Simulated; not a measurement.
# Where the states of a SrCd(111) film live

A slab of SrCd (space group Pm3̄m) with (111) faces that both end in Sr, which leaves the slab with another make-up than the crystal, 11 atomic planes thick (a = 5.661 Å in the plane). Dots are coloured by the share of each state in the outer layers of the two faces and the vacuum beyond; lines join the levels by number. Computed with PBEsol (a plane-wave cutoff of 420 eV and 12 × 12 × 1 k-points). Zero is the Fermi level.

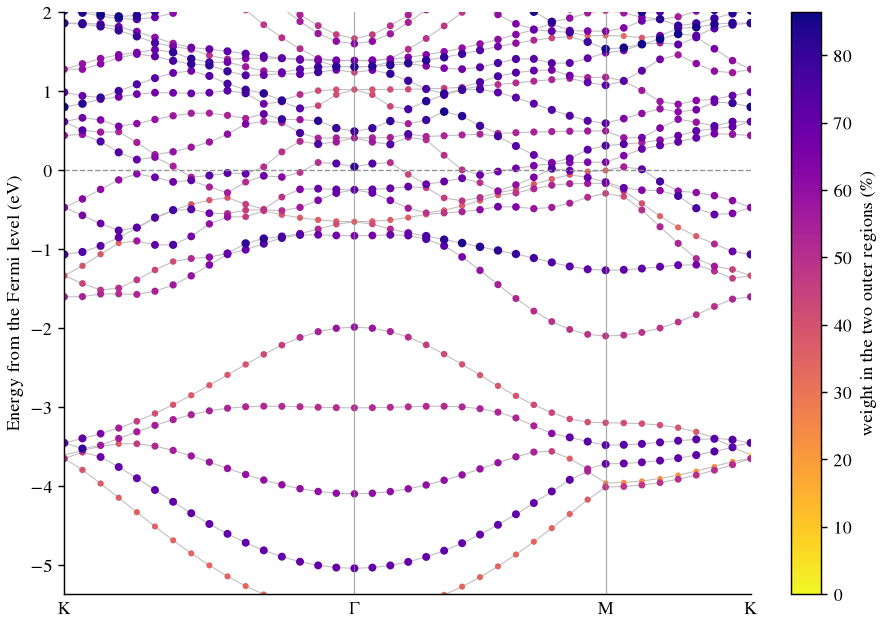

Some levels at the labelled points lean to the surface, such as the one at 1.53 eV at M with 85 % in the outer regions and 14 % in the middle one.

```
point  energy (eV)  weight in the two outer regions (%)  weight in the middle region (%)
    M         1.53                                   85                               14
    K         0.80                                   85                               15
    Γ         1.31                                   82                               17
    Γ         0.04                                   81                               17
    K         1.86                                   81                               18
```

In a film of 11 planes a surface state's tails reach the middle, and a standing wave with a node there has little weight in it, so the two are hard to tell apart. For comparison, half of all levels shown have more than 62 % of their weight in the outer regions and more than 37 % in the middle one.

Whether SrCd takes this crystal structure at room conditions isn't tested here. Spin–orbit coupling is left out.

Run time: 43 s on 8 threads of Arm Neoverse V1, shared host (SCF, states at listed k-points and DOS, PBEsol, Sr6Cd5, 11 atoms, k-mesh 12×12×1, cutoff 420 eV).
